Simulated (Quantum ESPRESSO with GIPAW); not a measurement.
# Parts of the ¹¹B shielding in B₅H₉

B₅H₉ (space group I4mm, No. 107). Shieldings were computed by the GIPAW method with PBEsol in Quantum ESPRESSO, after the atoms had been relaxed in the given cell. The method adds up four parts: the currents of the core electrons, of the valence electrons as smooth waves, and two corrections for what these waves miss close to the nucleus, one diamagnetic and one paramagnetic.

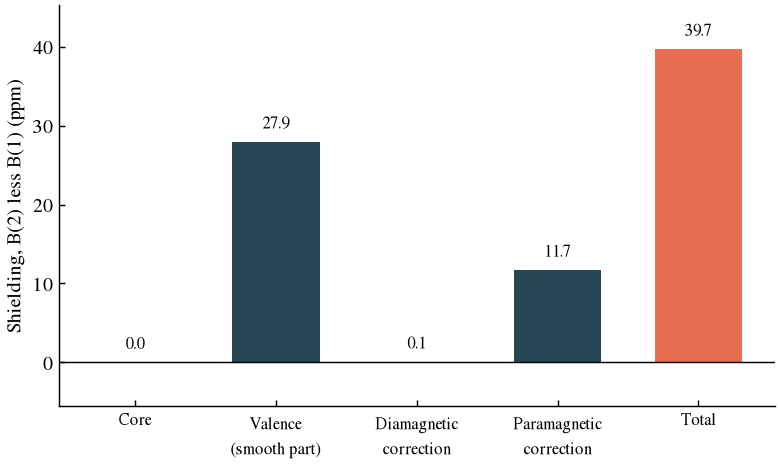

```
site                             neighbours   core  valence  diamagnetic corr. paramagnetic corr. shielding (ppm)
B(1)  three H and three B at 1.19 to 1.78 Å  164.8    −27.6                3.3               −34.8            105.6
B(2)     one H and four B at 1.20 to 1.69 Å  164.8      0.3                3.4               −23.2            145.3
```

B(2) is shielded by 39.7 ppm more than B(1). Most of this, 27.9 ppm, comes from the smooth valence part. The core, though it shields strongly, is taken from the free atom and drops out of the difference.

Wall times in the study that this comes from, which may hold more runs than are used here (PBEsol, B5H9, 14 atoms, k-mesh 4×4×4, cutoff 55 Ry), all on 4 MPI ranks of Intel Xeon Platinum 8175M at 2.50GHz (Skylake/Cascade Lake), shared host:

| program | run | wall time |
| --- | --- | --- |
| Quantum ESPRESSO's pw.x | SCF | 35 s |
| Quantum ESPRESSO's gipaw.x | NMR shieldings | 3 min |

Each time is that of one step. Some steps read the files of earlier runs, which need not all be listed here.

[This study's Quantum ESPRESSO runs used a patched development version (8.0dev).]
